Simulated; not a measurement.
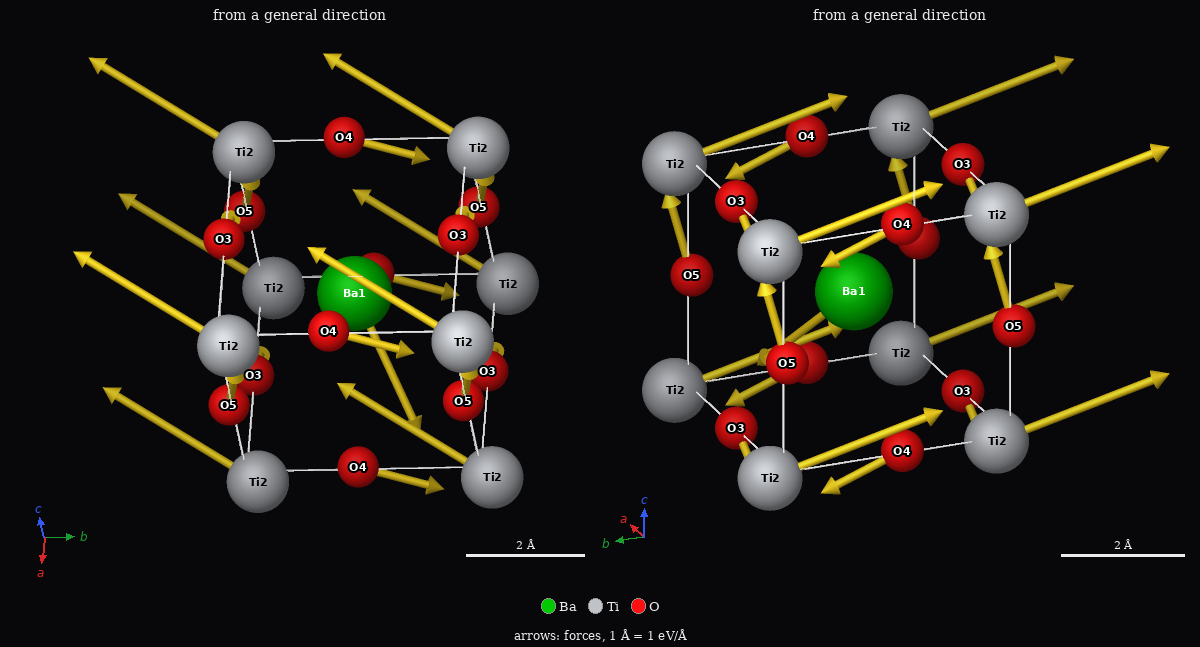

Shown here is a spheres-only view of the crystal, taken from two general directions. The parallelepiped is the simulation cell. The arrows are the computed forces on the atoms.

System: BaTiO3. Computational set-up: DFT PBE, scalar-relativistic, plane waves, PAW, plane waves up to 420 eV, Brillouin-zone sampling on a 6×6×6 mesh, Gaussian smearing of 0.05 eV, no spin polarisation.

Is this an equilibrium geometry?

No. The atoms still feel forces of up to about 2.6 eV/Å, far above a usual threshold of 0.01 to 0.03 eV/Å.

Which atom is pushed hardest?

Ti2, about 2.6 eV/Å.

Average the force magnitudes by element.

Mean magnitudes: about Ba 2.1 eV/Å, Ti 2.6 eV/Å, O 1 eV/Å.

Origin of the cell: a structure as deposited in the Crystallography Open Database. The cell was then strained or its atoms displaced on purpose. It went into a calculation with the program.

Run time: the PBE single point behind this (5 atoms in its input) took 15 s (wall time) on one thread of Intel Xeon Platinum 8259CL (Skylake/Cascade Lake), with a peak memory of 0.53 GiB. The host was shared with other jobs. The program was a development build.
